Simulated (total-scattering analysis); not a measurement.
# Bcc Fe from 200 to 2350 K: peaks of G(r) and thermal motion

432 atoms of bcc Fe were heated step by step at zero pressure. The method: classical molecular dynamics, 2NN MEAM potential (Wang, Kwon, Kim and Lee, npj Comput. Mater. 9, 60 (2023)). On the left stands the X-ray G(r) at four temperatures, each an average over 5.2 ps, on the right the mean square displacement along one direction.

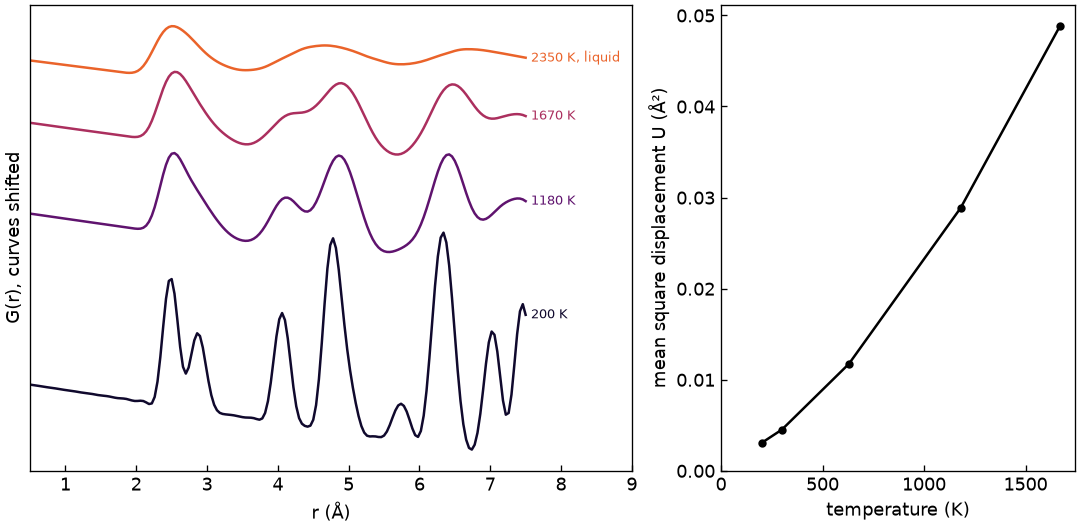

The peaks of G(r) are the distances between atoms; small ripples between them can come from the limited range of Q. Heating makes them wider and lower, since every atom swings further: U of Fe grows from 0.0031 Å² at 200 K to 0.049 Å² at 1670 K. Over that range T rises 8.3-fold and U 16.0-fold, far more than in proportion: at the highest temperature the vibrations are no longer harmonic at all. The motion is classical, so U goes to zero with the temperature; real atoms keep their zero-point motion. The crystal still holds at 1670 K, and the run at 2350 K is liquid. A periodic crystal has no surface where melting could begin and overheats, so these runs only say that the potential's melting point lies below 2350 K.

Run time: 4.3 min on 1 thread of Arm Neoverse V2, shared host (LAMMPS, dynamics of 29023 steps in all, Fe, 432 atoms).
